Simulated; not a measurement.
# Electron–phonon coupling in Lu

Lu (space group P6₃/mmc, No. 194), with a = 3.505 Å and c = 5.463 Å. Computed with PBE: phonons by linear response on 3 × 3 × 3 wavevectors and couplings interpolated to an 18 × 18 × 12 mesh, at the computed lattice constants.

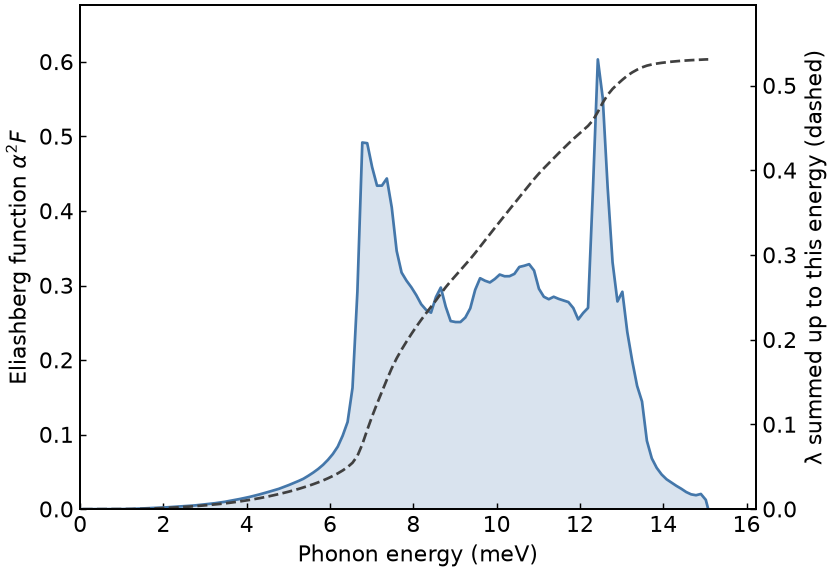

α²F counts the phonons at each energy, weighted by how strongly they scatter electrons at the Fermi level; λ is twice the integral of α²F(ω)/ω. The dashed line ends at λ = 0.53. Phonons under 8.8 meV supply half of it. The logarithmic mean of the phonon energies, weighted by the coupling, is 8.7 meV. With μ* = 0.1 for the Coulomb repulsion the Allen–Dynes formula turns these numbers into a superconducting transition near 2 K, an estimate that depends strongly on λ and μ*. Halving the mesh of the coupling within this run changes λ by 4 %, so it is settled no better than that.

Run time: 8.2 min on 4 threads of Intel Xeon Platinum 8559C (Emerald Rapids), shared host (DFPT phonons and electron-phonon coupling, PBE, Lu, 2 atoms, k-mesh 12×12×6, cutoff 420 eV, q-mesh 3×3×3, dense mesh 18×18×12).
